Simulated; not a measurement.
# C10H19NTi: a spread of methods and bases

Aim: run C10H19NTi under a spread of inputs, and see what each costs and gives.

Computed with an electronic-structure code, Gaussian basis. Level: the settings change from run to run.

## (1) The molecule

The geometry comes from an earlier relaxation with PBE0-D4 in a triple-zeta def2 set; it is a stationary point, not always the lowest conformer.

SMILES `C[N](C)[Ti]1234([CH3])([CH3])[C@@H]5[C@H]1[C@H]2[C@@]3(C)[C@@H]54`, 31 atoms, charge 0, spin multiplicity 1.

Atoms are counted from 1 here; the program's logs count them from 0.

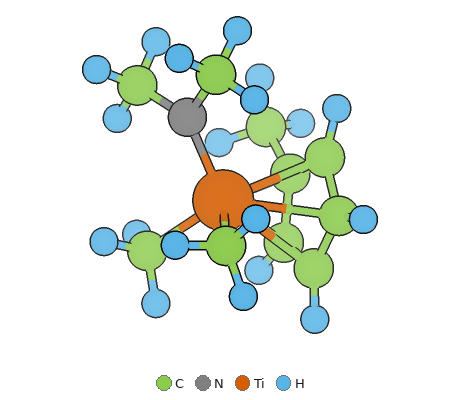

The structure; carbon green, nitrogen grey, titanium orange, hydrogen blue.

## (2) HSE06/aug-pcseg-2

Set apart from the defaults: multiplicity 3, atoms shaken by 0.15 Å, the search for lower states set to full.

Input file in.yaml:

```yaml
crystal:
  periodic: [false, false, false]
  atoms:
    - {symbol: C, position_ang: [0.606096, 2.587518, -0.326831]}
    - {symbol: N, position_ang: [0.209086, 1.664172, 0.424427]}
    - {symbol: C, position_ang: [1.188844, 1.703328, 1.660832]}
    - {symbol: Ti, position_ang: [-0.729742, -0.092244, 0.459411]}
    - {symbol: C, position_ang: [-2.040787, 0.365781, -1.530439]}
    - {symbol: C, position_ang: [-1.685542, -0.044194, 1.793224]}
    - {symbol: C, position_ang: [0.165548, -1.884685, 0.996444]}
    - {symbol: C, position_ang: [-0.279992, -2.644878, 0.099285]}
    - {symbol: C, position_ang: [0.116293, -2.016358, -1.124287]}
    - {symbol: C, position_ang: [1.011701, -1.417711, -0.981957]}
    - {symbol: C, position_ang: [1.936102, -0.288885, -2.248876]}
    - {symbol: C, position_ang: [1.615729, -1.423440, 0.486717]}
    - {symbol: H, position_ang: [1.497286, 2.554710, -0.634632]}
    - {symbol: H, position_ang: [0.231533, 3.497679, -0.275194]}
    - {symbol: H, position_ang: [0.100105, 2.008938, -1.551119]}
    - {symbol: H, position_ang: [0.986125, 0.841041, 2.743785]}
    - {symbol: H, position_ang: [1.989184, 2.103845, 1.606156]}
    - {symbol: H, position_ang: [0.544762, 2.831547, 2.267839]}
    - {symbol: H, position_ang: [-1.484558, 0.485588, -2.419058]}
    - {symbol: H, position_ang: [-2.545616, 0.861536, -0.893821]}
    - {symbol: H, position_ang: [-2.827202, -0.665048, -1.580281]}
    - {symbol: H, position_ang: [-1.238965, -0.205497, 2.749083]}
    - {symbol: H, position_ang: [-2.570673, 0.421175, 1.990968]}
    - {symbol: H, position_ang: [-2.545146, -1.106141, 1.699155]}
    - {symbol: H, position_ang: [0.475082, -2.529782, 1.966631]}
    - {symbol: H, position_ang: [-1.502233, -3.274722, 0.183762]}
    - {symbol: H, position_ang: [-0.768498, -2.191683, -2.096013]}
    - {symbol: H, position_ang: [2.229678, 0.426891, -1.442222]}
    - {symbol: H, position_ang: [1.313322, -0.282026, -2.716930]}
    - {symbol: H, position_ang: [2.586599, -1.185964, -2.550625]}
    - {symbol: H, position_ang: [2.236964, -0.750928, 0.826166]}
basis:
  gaussian: {orbitals: aug-pcseg-2}
magnetization: {spin_polarized: true, initial_magnetization: 2}
hamiltonian: {xc: {name: HSE06}}
scf: {lower_state_search: full}
```

Run with:

```
$ dft run in.yaml --threads 11 --pin off --events-out ev --progress --plain --max-ram 166912MiB --backend cuda --devices 0, --max-vram 75GiB
```

Log, shortened:

```text
Functional definition: HSE06
  name "HSE06"
  cite "Heyd, Scuseria & Ernzerhof, J. Chem. Phys. 118, 8207 (2003) doi:10.1063/1.1564060"
  cite "Krukau, Vydrov, Izmaylov & Scuseria, J. Chem. Phys. 125, 224106 (2006) doi:10.1063/1.2404663"
  cite "Heyd & Scuseria, J. Chem. Phys. 120, 7274 (2004) doi:10.1063/1.1668634"
  cite "Ernzerhof & Perdew, J. Chem. Phys. 109, 3313 (1998) doi:10.1063/1.476928"
  cite "Perdew, Burke & Ernzerhof, Phys. Rev. Lett. 77, 3865 (1996) doi:10.1103/PhysRevLett.77.3865"
  parent pbe
[...]
  # The whole range is PBE's own exchange, as in plane waves. The composition of these papers is wPBEh.
[...]
3940 factors; their error is unknown
325 factors; integrals over basis functions are off by at most 8.7e-7 eV
[...]
mean field -35241.26475115 eV, -1295.0925922175 hartree, gradient 5.2e-5 eV, S^2 2.029171; 11 other end points of the search recorded, 5 dependent functions left out
reference -35241.26487409 eV, -1295.0925967355 hartree; 55, 53 occupied and 964, 966 virtual orbitals, 3940 factors
Total energy: -35241.26487409 eV, -1295.0925967355 hartree
```

It took 61 s on 1 × H100 with 11 threads of AMD EPYC 7R13, shared host; peak host memory 3.3 GiB.

⟨S²⟩ 2.029.

## (3) PBE0-DH/x2c-TZVPPall

Options: the search for lower states set to off.

Input file in.yaml:

```yaml
crystal:
  periodic: [false, false, false]
  atoms:
    - {symbol: C, position_ang: [0.409197, 2.539620, -0.441530]}
    - {symbol: N, position_ang: [0.226728, 1.514292, 0.551832]}
    - {symbol: C, position_ang: [0.948801, 1.785824, 1.765542]}
    - {symbol: Ti, position_ang: [-0.602897, -0.156092, 0.218516]}
    - {symbol: C, position_ang: [-1.985410, 0.227819, -1.314851]}
    - {symbol: C, position_ang: [-1.847001, -0.378194, 1.898307]}
    - {symbol: C, position_ang: [0.412511, -2.167360, 1.002549]}
    - {symbol: C, position_ang: [-0.500296, -2.570309, 0.009524]}
    - {symbol: C, position_ang: [-0.086357, -2.012860, -1.212541]}
    - {symbol: C, position_ang: [1.094458, -1.264280, -0.989230]}
    - {symbol: C, position_ang: [1.876645, -0.516431, -2.014945]}
    - {symbol: C, position_ang: [1.401121, -1.372803, 0.384805]}
    - {symbol: H, position_ang: [1.471178, 2.676645, -0.698265]}
    - {symbol: H, position_ang: [0.033499, 3.508984, -0.082797]}
    - {symbol: H, position_ang: [-0.130619, 2.297631, -1.359178]}
    - {symbol: H, position_ang: [0.808632, 0.983030, 2.493177]}
    - {symbol: H, position_ang: [2.029815, 1.894291, 1.584129]}
    - {symbol: H, position_ang: [0.600417, 2.716783, 2.235626]}
    - {symbol: H, position_ang: [-1.542768, 0.390384, -2.302530]}
    - {symbol: H, position_ang: [-2.491448, 1.151088, -1.003004]}
    - {symbol: H, position_ang: [-2.734677, -0.564026, -1.405037]}
    - {symbol: H, position_ang: [-1.289229, -0.369020, 2.840731]}
    - {symbol: H, position_ang: [-2.497743, 0.504869, 1.883828]}
    - {symbol: H, position_ang: [-2.467216, -1.277720, 1.879762]}
    - {symbol: H, position_ang: [0.352738, -2.407164, 2.053253]}
    - {symbol: H, position_ang: [-1.394737, -3.153220, 0.171526]}
    - {symbol: H, position_ang: [-0.590985, -2.117002, -2.161257]}
    - {symbol: H, position_ang: [2.481153, 0.268315, -1.557207]}
    - {symbol: H, position_ang: [1.224968, -0.052391, -2.758846]}
    - {symbol: H, position_ang: [2.555033, -1.187606, -2.550551]}
    - {symbol: H, position_ang: [2.234497, -0.893086, 0.878663]}
basis:
  gaussian: {orbitals: x2c-TZVPPall}
hamiltonian: {xc: {name: PBE0-DH}}
scf: {lower_state_search: off}
output: {forces: true}
```

The command is unchanged.

Log, shortened:

```text
Functional definition: PBE0-DH
  name "PBE0-DH"
  cite "Brémond & Adamo, J. Chem. Phys. 135, 024106 (2011) doi:10.1063/1.3604569"
  cite "Perdew, Burke & Ernzerhof, Phys. Rev. Lett. 77, 3865 (1996) doi:10.1103/PhysRevLett.77.3865"
[...]
4005 factors; integrals over basis functions are off by at most 1.3e-3 eV
[...]
mean field -35383.71423517 eV, -1300.3275141996 hartree, gradient 9.7e-6 eV, S^2 0.000000; 0 other end points of the search recorded, 0 dependent functions left out
16 core orbitals not correlated: weight in the atoms' cores, before any rotation towards them, 1.000 or more for the frozen orbitals, at most 0.000 for the correlated occupied ones
reference -35383.71426834 eV, -1300.3275154186 hartree; 38, 38 occupied and 617, 617 virtual orbitals, 4005 factors
second order -81.17709323 eV of doubles, -0.00000000 eV of singles
[...]
Atom 22 at    -2.497743     0.504869     1.883828 Å, force     0.070074    -0.111842     0.011901 eV/Å
Atom 23 at    -2.467216    -1.277720     1.879762 Å, force     0.071328     0.110841     0.006479 eV/Å
Atom 24 at     0.352738    -2.407164     2.053253 Å, force     0.006104     0.030913    -0.139339 eV/Å
Atom 25 at    -1.394737    -3.153220     0.171526 Å, force     0.121362     0.077028    -0.020233 eV/Å
Atom 26 at    -0.590985    -2.117002    -2.161257 Å, force     0.063528     0.019998     0.125449 eV/Å
Atom 27 at     2.481153     0.268315    -1.557207 Å, force    -0.084580    -0.104981    -0.053141 eV/Å
Atom 28 at     1.224968    -0.052391    -2.758846 Å, force     0.081375    -0.064349     0.103995 eV/Å
Atom 29 at     2.555033    -1.187606    -2.550551 Å, force    -0.094826     0.087681     0.079421 eV/Å
Atom 30 at     2.234497    -0.893086     0.878663 Å, force    -0.108746    -0.064065    -0.066860 eV/Å
Dipole moment:     0.392242     0.083667    -0.081076 e Å
Checks for a lower state left out: starts, cluster_reference, orbital_swaps, neighbouring_geometries, increment
```

Wall time 11 s (1 × H100 with 11 threads of AMD EPYC 7R13, shared host); peak host memory 7.3 GiB.

Largest force 0.160 eV/Å, dipole 1.97 D.

## (4) r2SCANh/ANO-RCC-VTZP

This run has unrestricted orbitals, atoms shaken by 0.15 Å, D3(BJ) with three-body dispersion.

Input file in.yaml:

```yaml
crystal:
  periodic: [false, false, false]
  atoms:
    - {symbol: C, position_ang: [0.522813, 2.574888, -0.804785]}
    - {symbol: N, position_ang: [0.054595, 1.440355, 0.533133]}
    - {symbol: C, position_ang: [0.808312, 1.856026, 1.816036]}
    - {symbol: Ti, position_ang: [-0.458202, -0.279486, -0.000437]}
    - {symbol: C, position_ang: [-1.922869, 0.320462, -1.424223]}
    - {symbol: C, position_ang: [-1.746059, -0.543446, 1.838838]}
    - {symbol: C, position_ang: [0.683266, -2.174670, 1.130504]}
    - {symbol: C, position_ang: [-0.402950, -2.870945, -0.033069]}
    - {symbol: C, position_ang: [0.074648, -2.017160, -1.294029]}
    - {symbol: C, position_ang: [1.185620, -1.094176, -1.040343]}
    - {symbol: C, position_ang: [1.654212, -0.493099, -2.068968]}
    - {symbol: C, position_ang: [1.438944, -1.633878, 0.473654]}
    - {symbol: H, position_ang: [1.228299, 2.496900, -0.568285]}
    - {symbol: H, position_ang: [0.350474, 3.455375, -0.070002]}
    - {symbol: H, position_ang: [-0.078792, 2.269058, -1.496306]}
    - {symbol: H, position_ang: [0.912418, 1.113867, 2.585980]}
    - {symbol: H, position_ang: [1.969201, 1.989356, 1.496678]}
    - {symbol: H, position_ang: [0.505000, 2.713384, 2.266888]}
    - {symbol: H, position_ang: [-1.524292, 0.142204, -2.308262]}
    - {symbol: H, position_ang: [-2.428755, 1.207808, -1.075600]}
    - {symbol: H, position_ang: [-2.568234, -0.649186, -1.274040]}
    - {symbol: H, position_ang: [-1.092543, -0.172533, 2.989731]}
    - {symbol: H, position_ang: [-2.279141, 0.098133, 1.852920]}
    - {symbol: H, position_ang: [-2.666139, -1.183142, 2.090873]}
    - {symbol: H, position_ang: [0.154166, -2.341936, 2.209895]}
    - {symbol: H, position_ang: [-1.362683, -3.331066, 0.179461]}
    - {symbol: H, position_ang: [-0.715239, -2.197862, -2.304217]}
    - {symbol: H, position_ang: [2.428334, 0.239659, -1.378727]}
    - {symbol: H, position_ang: [1.209395, -0.169708, -2.829326]}
    - {symbol: H, position_ang: [2.505337, -1.230693, -2.481932]}
    - {symbol: H, position_ang: [2.418209, -0.833037, 1.102377]}
basis:
  gaussian: {orbitals: ANO-RCC-VTZP}
magnetization: {spin_polarized: true, initial_magnetization: 0}
hamiltonian: {xc: {name: r2SCANh}, dispersion: d3bjatm}
output: {forces: true}
```

Launched as before.

Log, shortened:

```text
Functional definition: r2SCANh
  name "r2SCANh"
  cite "Bursch, Neugebauer, Ehlert & Grimme, J. Chem. Phys. 156, 134105 (2022) doi:10.1063/5.0086040"
  cite "Furness, Kaplan, Ning, Perdew & Sun, J. Phys. Chem. Lett. 11, 8208 (2020) doi:10.1021/acs.jpclett.0c02405"
  cite "Furness, Kaplan, Ning, Perdew & Sun, J. Phys. Chem. Lett. 11, 9248 (2020) doi:10.1021/acs.jpclett.0c03077"
  parent r2scan
[...]
3982 factors; their error is unknown
[...]
mean field -35385.05491518 eV, -1300.3767832813 hartree, gradient 5.7e-5 eV, S^2 0.000000; 1 other end points of the search recorded, 0 dependent functions left out
[...]
reference -35385.05496230 eV, -1300.3767850129 hartree; 54, 54 occupied and 601, 601 virtual orbitals, 3982 factors
Total energy: -35385.40900580 eV, -1300.3897958713 hartree
Relativity: scalar
[...]
Atom 21 at    -1.092543    -0.172533     2.989731 Å, force    -1.747060    -1.731727    -3.221362 eV/Å
Atom 22 at    -2.279141     0.098133     1.852920 Å, force   -11.042937    16.049549    -0.786665 eV/Å
Atom 23 at    -2.666139    -1.183142     2.090873 Å, force     2.032612    -1.003568     0.020251 eV/Å
Atom 24 at     0.154166    -2.341936     2.209895 Å, force     2.528060     0.556582    -2.727661 eV/Å
Atom 25 at    -1.362683    -3.331066     0.179461 Å, force     0.154916     0.152814    -0.133917 eV/Å
Atom 26 at    -0.715239    -2.197862    -2.304217 Å, force     2.942435     0.901391     2.854916 eV/Å
Atom 27 at     2.428334     0.239659    -1.378727 Å, force    -1.514691    -0.400984    -2.975707 eV/Å
Atom 28 at     1.209395    -0.169708    -2.829326 Å, force    -4.138784     3.157070    -5.561418 eV/Å
Atom 29 at     2.505337    -1.230693    -2.481932 Å, force    -1.313382     1.497118     0.030677 eV/Å
Atom 30 at     2.418209    -0.833037     1.102377 Å, force    -2.605903    -2.263953    -1.894602 eV/Å
Dipole moment:     0.403443     0.277735    -0.198446 e Å
```

It took 17 s on 1 × H100 with 11 threads of AMD EPYC 7R13, shared host; peak host memory 3 GiB.

Largest force 34.186 eV/Å, dipole 2.54 D, ⟨S²⟩ 0.000.

## (5) BHLYP/ANO-RCC-VTZP

This run has multiplicity 3, restricted open-shell orbitals, atoms shaken by 0.03 Å, density fitting with def2-universal-jkfit, a point charge of 0.50 e beside it.

Input file in.yaml:

```yaml
crystal:
  periodic: [false, false, false]
  atoms:
    - {symbol: C, position_ang: [0.387440, 2.514324, -0.485382]}
    - {symbol: N, position_ang: [0.201967, 1.539204, 0.545997]}
    - {symbol: C, position_ang: [0.936056, 1.833475, 1.769877]}
    - {symbol: Ti, position_ang: [-0.631027, -0.171826, 0.220180]}
    - {symbol: C, position_ang: [-1.998552, 0.260514, -1.299072]}
    - {symbol: C, position_ang: [-1.865673, -0.370740, 1.871888]}
    - {symbol: C, position_ang: [0.408011, -2.207570, 1.049425]}
    - {symbol: C, position_ang: [-0.522949, -2.588501, -0.010641]}
    - {symbol: C, position_ang: [-0.036378, -2.014043, -1.210876]}
    - {symbol: C, position_ang: [1.128229, -1.260203, -0.975392]}
    - {symbol: C, position_ang: [1.934871, -0.554248, -1.993630]}
    - {symbol: C, position_ang: [1.366482, -1.356489, 0.381304]}
    - {symbol: H, position_ang: [1.424583, 2.696369, -0.769966]}
    - {symbol: H, position_ang: [-0.001921, 3.477839, -0.086640]}
    - {symbol: H, position_ang: [-0.107893, 2.272479, -1.374078]}
    - {symbol: H, position_ang: [0.838972, 1.026151, 2.516391]}
    - {symbol: H, position_ang: [2.014346, 1.889931, 1.536589]}
    - {symbol: H, position_ang: [0.554697, 2.677281, 2.173069]}
    - {symbol: H, position_ang: [-1.542738, 0.455394, -2.316146]}
    - {symbol: H, position_ang: [-2.519332, 1.152524, -0.957631]}
    - {symbol: H, position_ang: [-2.781827, -0.551056, -1.445023]}
    - {symbol: H, position_ang: [-1.267757, -0.369420, 2.822206]}
    - {symbol: H, position_ang: [-2.508587, 0.489460, 1.929398]}
    - {symbol: H, position_ang: [-2.513067, -1.260057, 1.927974]}
    - {symbol: H, position_ang: [0.313552, -2.383948, 2.102870]}
    - {symbol: H, position_ang: [-1.381115, -3.199980, 0.211934]}
    - {symbol: H, position_ang: [-0.561693, -2.094579, -2.155254]}
    - {symbol: H, position_ang: [2.446257, 0.322026, -1.540040]}
    - {symbol: H, position_ang: [1.248127, -0.107444, -2.744651]}
    - {symbol: H, position_ang: [2.544446, -1.171174, -2.529431]}
    - {symbol: H, position_ang: [2.227134, -0.814860, 0.947560]}
basis:
  gaussian: {orbitals: ANO-RCC-VTZP, fitting: {mean_field: def2-universal-jkfit}, point_charges: [{charge: 0.50, position_ang: [6.052, 0.273, 0.222]}]}
magnetization: {spin_polarized: false, initial_magnetization: 2}
hamiltonian: {xc: {name: BHLYP}}
output: {forces: true}
```

Same command.

Log, shortened:

```text
Functional definition: BHLYP
  name "BHLYP"
  cite "Becke, J. Chem. Phys. 98, 1372 (1993) doi:10.1063/1.464304"
  cite "Becke, Phys. Rev. A 38, 3098 (1988) doi:10.1103/PhysRevA.38.3098"
  cite "Lee, Yang & Parr, Phys. Rev. B 37, 785 (1988) doi:10.1103/PhysRevB.37.785"
[...]
1433 factors; integrals over basis functions are off by at most 4.8e-1 eV
[...]
mean field -35402.28618760 eV, -1301.0100208629 hartree, gradient 8.9e-6 eV, S^2 2.000000; 6 other end points of the search recorded, 0 dependent functions left out
[...]
reference -35402.28652180 eV, -1301.0100331445 hartree; 55, 53 occupied and 600, 602 virtual orbitals, 1433 factors
Total energy: -35402.28652180 eV, -1301.0100331445 hartree
Relativity: scalar
Atom 0 at     0.387440     2.514324    -0.485382 Å, force     0.240545     1.662498     1.215317 eV/Å
[...]
Atom 21 at    -1.267757    -0.369420     2.822206 Å, force    -0.511209    -0.035196    -0.742660 eV/Å
Atom 22 at    -2.508587     0.489460     1.929398 Å, force    -0.440202     0.407507     0.135636 eV/Å
Atom 23 at    -2.513067    -1.260057     1.927974 Å, force     0.346282     0.399953    -0.165690 eV/Å
Atom 24 at     0.313552    -2.383948     2.102870 Å, force     0.068553    -0.050805    -0.209810 eV/Å
Atom 25 at    -1.381115    -3.199980     0.211934 Å, force     0.046234     0.264225    -0.609312 eV/Å
Atom 26 at    -0.561693    -2.094579    -2.155254 Å, force     0.393215     0.031939     0.328465 eV/Å
Atom 27 at     2.446257     0.322026    -1.540040 Å, force     0.078245    -0.892217    -0.448130 eV/Å
Atom 28 at     1.248127    -0.107444    -2.744651 Å, force     0.494911    -0.295934     0.472290 eV/Å
Atom 29 at     2.544446    -1.171174    -2.529431 Å, force     1.954713    -1.456310    -1.046324 eV/Å
Atom 30 at     2.227134    -0.814860     0.947560 Å, force    -1.693250    -1.281176    -1.292837 eV/Å
Dipole moment:     0.598443     0.928065     0.169866 e Å
```

It took 29 s on 1 × H100 with 11 threads of AMD EPYC 7R13, shared host; peak host memory 2.8 GiB.

Largest force 4.776 eV/Å, dipole 5.37 D.

## (6) CAM-B3LYP/aug-pcseg-2

Set apart from the defaults: a point charge of 0.50 e beside it, D3(BJ) dispersion, high accuracy.

Input file in.yaml:

```yaml
crystal:
  periodic: [false, false, false]
  atoms:
    - {symbol: C, position_ang: [0.409197, 2.539620, -0.441530]}
    - {symbol: N, position_ang: [0.226728, 1.514292, 0.551832]}
    - {symbol: C, position_ang: [0.948801, 1.785824, 1.765542]}
    - {symbol: Ti, position_ang: [-0.602897, -0.156092, 0.218516]}
    - {symbol: C, position_ang: [-1.985410, 0.227819, -1.314851]}
    - {symbol: C, position_ang: [-1.847001, -0.378194, 1.898307]}
    - {symbol: C, position_ang: [0.412511, -2.167360, 1.002549]}
    - {symbol: C, position_ang: [-0.500296, -2.570309, 0.009524]}
    - {symbol: C, position_ang: [-0.086357, -2.012860, -1.212541]}
    - {symbol: C, position_ang: [1.094458, -1.264280, -0.989230]}
    - {symbol: C, position_ang: [1.876645, -0.516431, -2.014945]}
    - {symbol: C, position_ang: [1.401121, -1.372803, 0.384805]}
    - {symbol: H, position_ang: [1.471178, 2.676645, -0.698265]}
    - {symbol: H, position_ang: [0.033499, 3.508984, -0.082797]}
    - {symbol: H, position_ang: [-0.130619, 2.297631, -1.359178]}
    - {symbol: H, position_ang: [0.808632, 0.983030, 2.493177]}
    - {symbol: H, position_ang: [2.029815, 1.894291, 1.584129]}
    - {symbol: H, position_ang: [0.600417, 2.716783, 2.235626]}
    - {symbol: H, position_ang: [-1.542768, 0.390384, -2.302530]}
    - {symbol: H, position_ang: [-2.491448, 1.151088, -1.003004]}
    - {symbol: H, position_ang: [-2.734677, -0.564026, -1.405037]}
    - {symbol: H, position_ang: [-1.289229, -0.369020, 2.840731]}
    - {symbol: H, position_ang: [-2.497743, 0.504869, 1.883828]}
    - {symbol: H, position_ang: [-2.467216, -1.277720, 1.879762]}
    - {symbol: H, position_ang: [0.352738, -2.407164, 2.053253]}
    - {symbol: H, position_ang: [-1.394737, -3.153220, 0.171526]}
    - {symbol: H, position_ang: [-0.590985, -2.117002, -2.161257]}
    - {symbol: H, position_ang: [2.481153, 0.268315, -1.557207]}
    - {symbol: H, position_ang: [1.224968, -0.052391, -2.758846]}
    - {symbol: H, position_ang: [2.555033, -1.187606, -2.550551]}
    - {symbol: H, position_ang: [2.234497, -0.893086, 0.878663]}
basis:
  gaussian: {orbitals: aug-pcseg-2, point_charges: [{charge: 0.50, position_ang: [5.286, -0.434, 0.882]}]}
hamiltonian: {xc: {name: CAM-B3LYP}, dispersion: d3bj}
accuracy: high
output: {forces: true}
```

Same command.

Log, shortened:

```text
Functional definition: CAM-B3LYP
  name "CAM-B3LYP"
  cite "Yanai, Tew & Handy, Chem. Phys. Lett. 393, 51 (2004) doi:10.1016/j.cplett.2004.06.011"
  cite "Iikura, Tsuneda, Yanai & Hirao, J. Chem. Phys. 115, 3540 (2001) doi:10.1063/1.1383587"
  cite "Becke, Phys. Rev. A 38, 3098 (1988) doi:10.1103/PhysRevA.38.3098"
  cite "Lee, Yang & Parr, Phys. Rev. B 37, 785 (1988) doi:10.1103/PhysRevB.37.785"
  cite "Vosko, Wilk & Nusair, Can. J. Phys. 58, 1200 (1980) doi:10.1139/p80-159"
[...]
  # Exact exchange under (alpha + beta erf(omega r))/r, Becke's under what is left of 1/r.
[...]
14522 factors; integrals over basis functions are off by at most 2.5e-8 eV
1929 factors; integrals over basis functions are off by at most 2.6e-9 eV
[...]
Atom 21 at    -1.289229    -0.369020     2.840731 Å, force    -0.059669    -0.001328    -0.105431 eV/Å
Atom 22 at    -2.497743     0.504869     1.883828 Å, force     0.071153    -0.116032     0.006836 eV/Å
Atom 23 at    -2.467216    -1.277720     1.879762 Å, force     0.071579     0.107246    -0.001098 eV/Å
Atom 24 at     0.352738    -2.407164     2.053253 Å, force    -0.002495     0.017098    -0.115776 eV/Å
Atom 25 at    -1.394737    -3.153220     0.171526 Å, force     0.107380     0.061054    -0.012857 eV/Å
Atom 26 at    -0.590985    -2.117002    -2.161257 Å, force     0.062529     0.013073     0.107303 eV/Å
Atom 27 at     2.481153     0.268315    -1.557207 Å, force    -0.076009     0.000139    -0.040693 eV/Å
Atom 28 at     1.224968    -0.052391    -2.758846 Å, force     0.103157    -0.029409     0.086392 eV/Å
Atom 29 at     2.555033    -1.187606    -2.550551 Å, force    -0.082455     0.068869     0.020550 eV/Å
Atom 30 at     2.234497    -0.893086     0.878663 Å, force    -0.113899     0.003711     0.001473 eV/Å
Dipole moment:     0.015590     0.090606    -0.134622 e Å
```

It took 35 s on 1 × H100 with 11 threads of AMD EPYC 7R13, shared host; peak host memory 4.9 GiB.

Largest force 0.319 eV/Å, dipole 0.78 D.

[end of part 1 of 2]
